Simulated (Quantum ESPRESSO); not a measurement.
# E(M) of CeAg

How stiff is the total moment of CeAg, and does E(M) have further minima?

Main program and level: Quantum ESPRESSO 7.5; PBE; plane waves with SSSP 1.3 efficiency PBE potentials, no spin-orbit coupling.

### 1. The starting structure

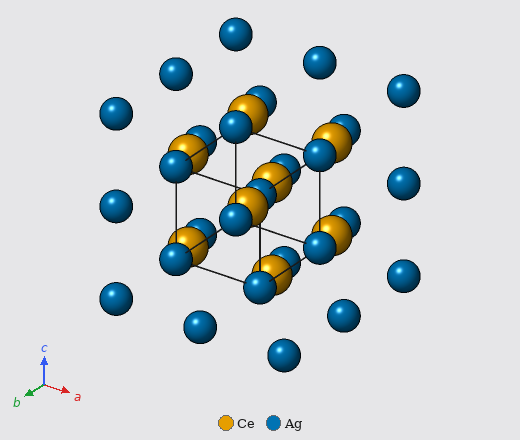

The cell as given, from a free direction (cerium orange, silver blue). 2×2×2 cells are drawn. Some periodic images of atoms are drawn too.

Coordinates:

```cif
data_structure
_symmetry_space_group_name_H-M 'P4/mmm'
_symmetry_Int_Tables_number 123
_cell_length_a 3.7390
_cell_length_b 3.7390
_cell_length_c 3.8110
_cell_angle_alpha 90.000
_cell_angle_beta 90.000
_cell_angle_gamma 90.000
_cell_volume 53.28
loop_
_atom_site_label
_atom_site_type_symbol
_atom_site_symmetry_multiplicity
_atom_site_Wyckoff_symbol
_atom_site_fract_x
_atom_site_fract_y
_atom_site_fract_z
_atom_site_occupancy
Ce1 Ce 1 d 0.50000 0.50000 0.50000 1
Ag1 Ag 1 a 0.00000 0.00000 0.00000 1
```

The cell comes from the Crystallography Open Database.

### 2. No moment imposed

ASE passes magmoms on as starting_magnetization. pw.x reads values of 1 or more as Bohr magnetons; where all are smaller, it reads them as fractions of the valence charge.

pw.py reads:

```python
from ase import Atoms
from ase.calculators.espresso import Espresso, EspressoProfile

atoms = Atoms(['Ce', 'Ag'],
    cell=[[3.739, 0.0, 0.0],
         [0.0, 3.739, 0.0],
         [0.0, 0.0, 3.811]],
    scaled_positions=[[0.5, 0.5, 0.5],
         [0.0, 0.0, 0.0]],
    pbc=True,
    magmoms=[1.0, 0.0])
input_data = {
    'control': {'calculation': 'scf', 'prefix': 'pwscf', 'outdir': './tmp', 'disk_io': 'nowf'},
    'system': {'ecutwfc': 60.0, 'ecutrho': 400.0, 'nbnd': 23, 'occupations': 'smearing', 'smearing': 'fd', 'degauss': 0.00999582, 'nspin': 2},
    'electrons': {'conv_thr': 4e-09, 'electron_maxstep': 150, 'mixing_beta': 0.3},
}
atoms.calc = Espresso(
    profile=EspressoProfile(command='mpirun -n 2 pw.x -nk 2', pseudo_dir='pseudo'),
    pseudopotentials={'Ce': 'Ce.paw.z_12.atompaw.wentzcovitch.v1.2.upf', 'Ag': 'Ag_ONCV_PBE-1.0.oncvpsp.upf'},
    input_data=input_data,
    kpts=(8, 8, 8),
    koffset=(0, 0, 0))
atoms.get_potential_energy()
energy = atoms.calc.results['free_energy']
print(f'free energy: {energy:.6f} eV')
print('site moments (muB):', atoms.get_magnetic_moments().round(3))
```

Command:

```bash
> OMP_NUM_THREADS=1 python3 pw.py > pw.log
```

What it wrote:

```text
free energy: -10468.148634 eV
site moments (muB): [0.989 0.022]

--- espresso.pwo ---
Program PWSCF v.7.5 starts

Warning: card &CELL ignored
Warning: card &FCP ignored
Warning: card &RISM ignored

     file Ce.paw.z_12.atompaw.wentzcovitch.v1.2.upf: wavefunction(s)  6S 0P 5D 0D 4F 0F renormalized
     Message from routine setup:
     using ibrav=0 with symmetry is DISCOURAGED, use correct ibrav instead

     K-points division:     npool     =       2
     Subspace diagonalization in iterative solution of the eigenvalue problem:

     G-vector sticks info
     --------------------
     sticks:   dense  smooth     PW     G-vecs:    dense   smooth      PW
     Sum        1597     949    293                48537    22551    3775

     Using Slab Decomposition

     bravais-lattice index     =            0
     lattice parameter (alat)  =       7.0657  a.u.
     unit-cell volume          =     359.5394 (a.u.)^3
     number of atoms/cell      =            2
     number of atomic types    =            2
     number of electrons       =        31.00
     number of Kohn-Sham states=           23
     kinetic-energy cutoff     =      60.0000  Ry
     charge density cutoff     =     400.0000  Ry
     scf convergence threshold =      4.0E-09
     mixing beta               =       0.3000
     number of iterations used =            8  plain     mixing
     Exchange-correlation= PBE
                           (   1   4   3   4   0   0   0)

     celldm(1)=   7.065686  celldm(2)=   0.000000  celldm(3)=   0.000000
     celldm(4)=   0.000000  celldm(5)=   0.000000  celldm(6)=   0.000000

     crystal axes: (cart. coord. in units of alat)
               a(1) = (   1.000000   0.000000   0.000000 )
               a(2) = (   0.000000   1.000000   0.000000 )
               a(3) = (   0.000000   0.000000   1.019256 )

     reciprocal axes: (cart. coord. in units 2 pi/alat)
               b(1) = (  1.000000  0.000000  0.000000 )
               b(2) = (  0.000000  1.000000  0.000000 )
               b(3) = (  0.000000  0.000000  0.981107 )

     PseudoPot. # 1 for Ce read from file:
     Ce.paw.z_12.atompaw.wentzcovitch.v1.2.upf
     Pseudo is Projector augmented-wave + core cor, Zval = 12.0
     Generated using ATOMPAW code
     Shape of augmentation charge: BESSEL
     Using radial grid of 1102 points,  8 beta functions with:
                l(1) =   0
                l(2) =   0
                l(3) =   1
                l(4) =   1
                l(5) =   2
                l(6) =   2
                l(7) =   3
                l(8) =   3
     Q(r) pseudized with 0 coefficients

     PseudoPot. # 2 for Ag read from file:
     Ag_ONCV_PBE-1.0.oncvpsp.upf
     Pseudo is Norm-conserving, Zval = 19.0
     Generated using ONCVPSP code by D. R. Hamann
     Using radial grid of 1398 points,  6 beta functions with:
                l(1) =   0
                l(2) =   0
                l(3) =   1
                l(4) =   1
                l(5) =   2
                l(6) =   2

     atomic species   valence    mass     pseudopotential
     Ce               12.00   140.11600     Ce( 1.00)
     Ag               19.00   107.86820     Ag( 1.00)

     Starting magnetic structure
     atomic species   magnetization
     Ce              0.083
     Ag              0.000

     16 Sym. Ops., with inversion, found

   Cartesian axes

     site n.     atom                  positions (alat units)
         1        Ce     tau(   1) = (   0.5000000   0.5000000   0.5096282  )
         2        Ag     tau(   2) = (   0.0000000   0.0000000   0.0000000  )

     number of k points=    75  Fermi-Dirac smearing, width (Ry)=  0.0100
                       cart. coord. in units 2pi/alat
        k(    1) = (   0.0000000   0.0000000   0.0000000), wk =   0.0019531
        k(    2) = (   0.0000000   0.0000000   0.1226384), wk =   0.0039062
        k(    3) = (   0.0000000   0.0000000   0.2452768), wk =   0.0039062
        k(    4) = (   0.0000000   0.0000000   0.3679152), wk =   0.0039062
        k(    5) = (   0.0000000   0.0000000  -0.4905537), wk =   0.0019531
        [... 70 further k-points ...]

     Dense  grid:    48537 G-vectors     FFT dimensions: (  45,  45,  45)

     Smooth grid:    22551 G-vectors     FFT dimensions: (  36,  36,  36)

     Generating pointlists ...
     new r_m :   0.3595 (alat units)  2.5404 (a.u.) for type    1
     new r_m :   0.3595 (alat units)  2.5404 (a.u.) for type    2

     Initial potential from superposition of free atoms

     starting charge      30.9927, renormalised to      31.0000
     Starting wfcs are   42 randomized atomic wfcs
     Checking if some PAW data can be deallocated...

     Self-consistent Calculation

     iteration #  1     ecut=    60.00 Ry     beta= 0.30
     Davidson diagonalization with overlap
     ethr =  1.00E-02,  avg # of iterations =  2.0

     Threshold (ethr) on eigenvalues was too large:
     Diagonalizing with lowered threshold

     Davidson diagonalization with overlap
     ethr =  7.27E-04,  avg # of iterations =  3.4

     total energy              =    -769.31671400 Ry
     estimated scf accuracy    <       0.16877884 Ry

     total magnetization       =     1.62 Bohr mag/cell
     absolute magnetization    =     1.62 Bohr mag/cell

     iteration #  2     ecut=    60.00 Ry     beta= 0.30
     Davidson diagonalization with overlap
     ethr =  5.44E-04,  avg # of iterations =  6.5

     total energy              =    -769.37073582 Ry
     estimated scf accuracy    <       0.64052139 Ry

     total magnetization       =     0.39 Bohr mag/cell
     absolute magnetization    =     0.40 Bohr mag/cell

     iteration #  3     ecut=    60.00 Ry     beta= 0.30
     Davidson diagonalization with overlap
     ethr =  5.44E-04,  avg # of iterations =  2.6

     total energy              =    -769.37778736 Ry
     estimated scf accuracy    <       0.09089850 Ry

     total magnetization       =     0.89 Bohr mag/cell
     absolute magnetization    =     0.90 Bohr mag/cell

     [... further iterations left out ...]

     iteration # 16     ecut=    60.00 Ry     beta= 0.30
     Davidson diagonalization with overlap
     ethr =  1.68E-09,  avg # of iterations =  2.9

     negative rho (up, down):  0.000E+00 1.088E-03

     total energy              =    -769.39480052 Ry
     estimated scf accuracy    <       0.00000018 Ry

     total magnetization       =     1.17 Bohr mag/cell
     absolute magnetization    =     1.17 Bohr mag/cell

     iteration # 17     ecut=    60.00 Ry     beta= 0.30
     Davidson diagonalization with overlap
     ethr =  5.93E-10,  avg # of iterations =  3.4

     negative rho (up, down):  0.000E+00 1.091E-03

     total energy              =    -769.39480062 Ry
     estimated scf accuracy    <       0.00000002 Ry

     total magnetization       =     1.17 Bohr mag/cell
     absolute magnetization    =     1.17 Bohr mag/cell

     iteration # 18     ecut=    60.00 Ry     beta= 0.30
     Davidson diagonalization with overlap
     ethr =  5.32E-11,  avg # of iterations =  6.5

     negative rho (up, down):  0.000E+00 1.097E-03

     total energy              =    -769.39480071 Ry
     estimated scf accuracy    <       0.00000001 Ry

     total magnetization       =     1.17 Bohr mag/cell
     absolute magnetization    =     1.17 Bohr mag/cell

     iteration # 19     ecut=    60.00 Ry     beta= 0.30
     Davidson diagonalization with overlap
     ethr =  4.66E-11,  avg # of iterations =  4.1

     negative rho (up, down):  0.000E+00 1.096E-03

     Magnetic moment per site  (integrated on atomic sphere of radius R)
     atom   1 (R=0.360)  charge=  9.6232  magn=  0.9890
     atom   2 (R=0.360)  charge= 18.4323  magn=  0.0225

     End of self-consistent calculation

     Number of k-points >= 100: set verbosity='high' to print the bands.

     the Fermi energy is    13.6389 ev

!    total energy              =    -769.39480076 Ry
     estimated scf accuracy    <          3.8E-09 Ry
     smearing contrib. (-TS)   =      -0.03156758 Ry
     internal energy E=F+TS    =    -769.36323318 Ry

     The total energy is F=E-TS. E is the sum of the following terms:
     one-electron contribution =    -170.01135482 Ry
     hartree contribution      =      99.27568730 Ry
     xc contribution           =     -40.79859590 Ry
     ewald contribution        =    -252.92558805 Ry
     one-center paw contrib.   =    -404.90338171 Ry

     total magnetization       =     1.17 Bohr mag/cell
     absolute magnetization    =     1.18 Bohr mag/cell

     convergence has been achieved in  19 iterations

=------------------------------------------------------------------------------=
   JOB DONE.
=------------------------------------------------------------------------------=
```

Wall time 2.6 min (2 MPI ranks of Arm Neoverse V2, shared host); peak memory 0.8 GiB; 5.3 min of CPU time.

Spin moment in the atom's sphere by atom:

```tsv
atom	spin moment in the atom's sphere (μB)
Ce1	0.989
Ag2	0.022
```

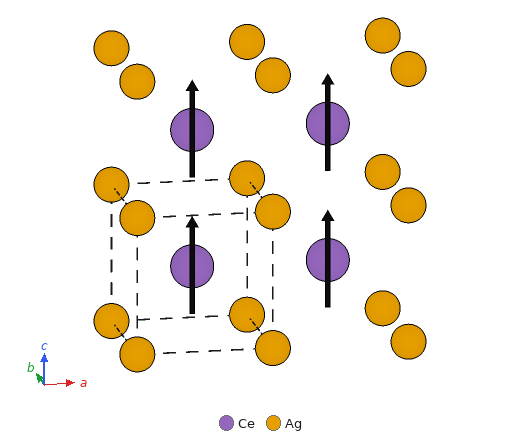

Spin moment in the atom's sphere as arrows, the longest 0.989 μB. Up and down stand for the sign. Arrows give size and sign along the axis of quantisation, drawn up and down the page. 2×1×2 cells are drawn. Some periodic images of atoms are drawn too.

Read from the output:

```yaml
smearing_term_ts: 0.4295 eV
magnetization: 1.172 μB
absolute_magnetization: 1.175 μB
final_state: ferromagnetic
```

### 3. Moment fixed at 0 μB

The two spin channels are filled to separate Fermi energies, so that the total moment meets the target. Half of the up one less the down one is the slope dE/dM.

Changes to pw.py since step 2:

```diff
@@ -10,6 +10,6 @@
     pbc=True,
-    magmoms=[1.0, 0.0])
+    magmoms=[0.05, 0.0])
 input_data = {
     'control': {'calculation': 'scf', 'prefix': 'pwscf', 'outdir': './tmp', 'disk_io': 'nowf'},
-    'system': {'ecutwfc': 60.0, 'ecutrho': 400.0, 'nbnd': 23, 'occupations': 'smearing', 'smearing': 'fd', 'degauss': 0.00999582, 'nspin': 2},
+    'system': {'ecutwfc': 60.0, 'ecutrho': 400.0, 'nbnd': 23, 'occupations': 'smearing', 'smearing': 'fd', 'degauss': 0.00999582, 'nspin': 2, 'tot_magnetization': 0.0},
     'electrons': {'conv_thr': 4e-09, 'electron_maxstep': 150, 'mixing_beta': 0.3},
```

espresso.pwi reads:

```
&CONTROL
   calculation      = 'scf'
   outdir           = './tmp'
   prefix           = 'pwscf'
   disk_io          = 'nowf'
   pseudo_dir       = 'pseudo'
/
&SYSTEM
   nbnd             = 23
   tot_magnetization = 0.0
   ecutwfc          = 60.0
   ecutrho          = 400.0
   occupations      = 'smearing'
   degauss          = 0.00999582
   smearing         = 'fd'
   nspin            = 2
   starting_magnetization(1) = 0.05
   starting_magnetization(2) = 0.0
   ntyp             = 2
   nat              = 2
   ibrav            = 0
/
&ELECTRONS
   electron_maxstep = 150
   conv_thr         = 4e-09
   mixing_beta      = 0.3
/
&IONS
/
&CELL
/
&FCP
/
&RISM
/
ATOMIC_SPECIES
Ce  140.116 Ce.paw.z_12.atompaw.wentzcovitch.v1.2.upf
Ag  107.8682 Ag_ONCV_PBE-1.0.oncvpsp.upf

K_POINTS automatic
8 8 8  0 0 0

CELL_PARAMETERS angstrom
3.73900000000000 0.00000000000000 0.00000000000000
0.00000000000000 3.73900000000000 0.00000000000000
0.00000000000000 0.00000000000000 3.81100000000000

ATOMIC_POSITIONS angstrom
Ce  1.8695000000 1.8695000000 1.9055000000  
Ag  0.0000000000 0.0000000000 0.0000000000
```

Command:

```bash
> OMP_NUM_THREADS=1 python3 pw.py > pw.log
```

What it wrote:

```text
     [... lines left out ...]
free energy: -10468.109744 eV
site moments (muB): [-0.  0.]
--- espresso.pwo ---
Program PWSCF v.7.5 starts
     [... lines left out ...]
     number of atoms/cell      =            2
     [... lines left out ...]
     number of electrons       =        31.00 (up:  15.50, down:  15.50)
     number of Kohn-Sham states=           23
     kinetic-energy cutoff     =      60.0000  Ry
     charge density cutoff     =     400.0000  Ry
     scf convergence threshold =      4.0E-09
     [... lines left out ...]
     16 Sym. Ops., with inversion, found
     [... lines left out ...]
     number of k points=    75  Fermi-Dirac smearing, width (Ry)=  0.0100
     [... lines left out ...]
     iteration # 20     ecut=    60.00 Ry     beta= 0.30
     [... lines left out ...]
     Magnetic moment per site  (integrated on atomic sphere of radius R)
     atom   1 (R=0.360)  charge=  9.6132  magn= -0.0000
     atom   2 (R=0.360)  charge= 18.4336  magn=  0.0000
     [... lines left out ...]
     the spin up/dw Fermi energies are    13.6563   13.6563 ev
!    total energy              =    -769.39194242 Ry
     estimated scf accuracy    <          6.3E-10 Ry
     smearing contrib. (-TS)   =      -0.03491103 Ry
     [... lines left out ...]
     total magnetization       =    -0.00 Bohr mag/cell
     absolute magnetization    =     0.00 Bohr mag/cell
     convergence has been achieved in  20 iterations
```

Wall time 2.8 min (2 MPI ranks); peak memory 0.8 GiB.

This step gave:

| Item | Value |
| --- | --- |
| magnetization | 0 μB |
| absolute magnetization | 0 μB |
| half the difference of the two Fermi energies | 0 meV |
| largest moment | 0 μB |

### 4. Moment fixed at 0.295 μB

Changes to pw.py since step 3:

```diff
@@ -10,6 +10,6 @@
     pbc=True,
-    magmoms=[0.05, 0.0])
+    magmoms=[0.295, 0.0])
 input_data = {
     'control': {'calculation': 'scf', 'prefix': 'pwscf', 'outdir': './tmp', 'disk_io': 'nowf'},
-    'system': {'ecutwfc': 60.0, 'ecutrho': 400.0, 'nbnd': 23, 'occupations': 'smearing', 'smearing': 'fd', 'degauss': 0.00999582, 'nspin': 2, 'tot_magnetization': 0.0},
+    'system': {'ecutwfc': 60.0, 'ecutrho': 400.0, 'nbnd': 24, 'occupations': 'smearing', 'smearing': 'fd', 'degauss': 0.00999582, 'nspin': 2, 'tot_magnetization': 0.295},
     'electrons': {'conv_thr': 4e-09, 'electron_maxstep': 150, 'mixing_beta': 0.3},
```

Command:

```bash
> OMP_NUM_THREADS=1 python3 pw.py > pw.log
```

What it wrote:

```text
     [... lines left out ...]
free energy: -10468.115226 eV
site moments (muB): [ 0.317 -0.01 ]
--- espresso.pwo ---
Program PWSCF v.7.5 starts
     [... lines left out ...]
     number of atoms/cell      =            2
     [... lines left out ...]
     number of electrons       =        31.00 (up:  15.65, down:  15.35)
     number of Kohn-Sham states=           24
     kinetic-energy cutoff     =      60.0000  Ry
     charge density cutoff     =     400.0000  Ry
     scf convergence threshold =      4.0E-09
     [... lines left out ...]
     16 Sym. Ops., with inversion, found
     [... lines left out ...]
     number of k points=    75  Fermi-Dirac smearing, width (Ry)=  0.0100
     [... lines left out ...]
     iteration # 15     ecut=    60.00 Ry     beta= 0.30
     [... lines left out ...]
     Magnetic moment per site  (integrated on atomic sphere of radius R)
     atom   1 (R=0.360)  charge=  9.6137  magn=  0.3171
     atom   2 (R=0.360)  charge= 18.4337  magn= -0.0101
     [... lines left out ...]
     the spin up/dw Fermi energies are    13.6219   13.6921 ev
!    total energy              =    -769.39234532 Ry
     estimated scf accuracy    <          8.7E-10 Ry
     smearing contrib. (-TS)   =      -0.03445047 Ry
     [... lines left out ...]
     total magnetization       =     0.30 Bohr mag/cell
     absolute magnetization    =     0.34 Bohr mag/cell
     convergence has been achieved in  15 iterations
```

Elapsed: 2.1 min, on 2 MPI ranks; peak memory 0.81 GiB.

(Part 1 of 2 ends here.)

[Logs and program files are shortened in this print: banners, set-up blocks, solver, clock and traceback lines can be left out without a mark of their own.]

[Logs are printed without paths, hosts, clocks, repeated set-up lines and the standing remarks that a program may print on its own settings, such as how far it seeks lower states.]

[Hosts, paths, dates, database ids (printed as entryN), source tags and the programs' standing remarks are cut or masked in the printed files.]

[Where a cell is said to come from a database of computed structures, the database is the Materials Project.]
